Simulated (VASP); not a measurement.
# ZnS and CdS: how the bands change down the column

ZnS and CdS in one structure type (P6₃mc), both calculated in VASP with the r²SCAN functional. They differ in one element alone, Zn and Cd, which stand in one column of the periodic table. Each panel has its zero at its own valence-band top.

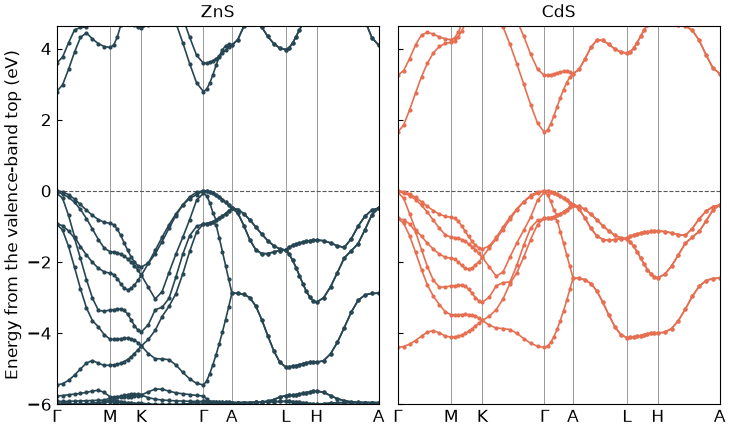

| compound | a (Å) | gap on the path (eV) | kind | valence top | conduction bottom |
| --- | --- | --- | --- | --- | --- |
| ZnS | 3.81 | 2.79 | direct | Γ | Γ |
| CdS | 4.15 | 1.65 | direct | Γ | Γ |

From ZnS to CdS the gap falls, from 2.79 to 1.65 eV. Both gaps are direct on this path. Spin–orbit coupling is left out, which matters most for the heaviest of them.

Run times and hardware (VASP, SCF and bands, r2SCAN, 4 atoms, k-mesh 6×6×4, cutoff 350 eV), on shared hosts:

| formula | hardware | wall time |
| --- | --- | --- |
| ZnS | 8 MPI ranks of Intel Xeon Platinum 8259CL at 2.50GHz (Skylake/Cascade Lake) | 43 s |
| CdS | 4 MPI ranks of AMD EPYC 7R43 (Zen 3) | 2.4 min |
